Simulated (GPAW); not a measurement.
# The Mo L₃ absorption edge of MoSe₂

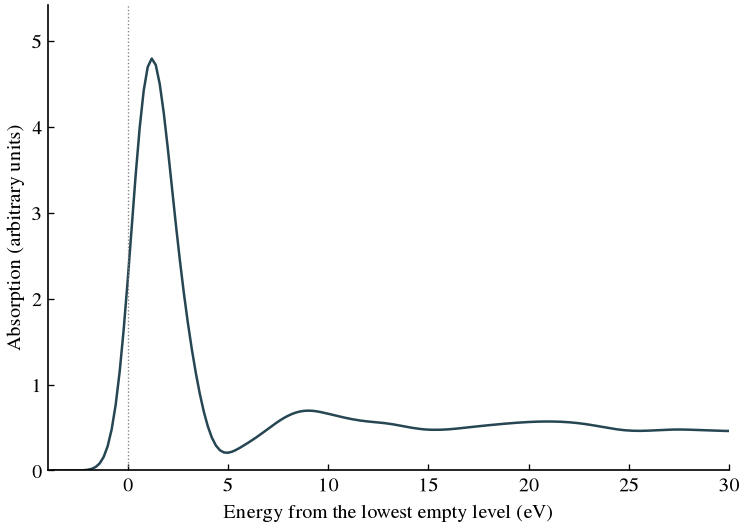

MoSe₂, trigonal, space group R3m (No. 160), with a = 3.292 Å and c = 19.392 Å. The nearest neighbours of the Mo atom in question are six Se at 2.49 Å. The Mo L₃ edge was computed with LDA in GPAW, from dipole transitions into the empty bands. One of the 9 atoms of the repeated cell carries a full core hole. Each line is drawn as a Gaussian of 1.78 eV full width that widens to 3.5 eV at 25 eV.

An L₃ edge shows transitions from the 2p level into empty d and, weakly, s states on the absorbing atom. The strongest maximum lies 1.2 eV above the lowest empty level; further maxima stand at 9.0 eV and 21.0 eV. It climbs through half its greatest height at 0.1 eV. Only the L₃ part is shown: the L₂ edge isn't added. The holes repeat every 5.7 Å, close enough that they may still act on each other. This is not the usual form of MoSe₂, which has the space group P6₃/mmc.

Measured cost of the runs behind these results (GPAW, LDA, MoSe2, cutoff 430 eV), all on 4 MPI ranks of Arm Neoverse V1, shared host:

| run | atoms | k-mesh | spectrum's k-mesh | empty bands | core hole | wall time |
| --- | --- | --- | --- | --- | --- | --- |
| SCF | 3 | 9×9×9 | – | – | – | 1.8 min |
| core-level spectrum | 9 | 4×4×3 | 5×5×4 | 126 | FCH | 3.6 min |
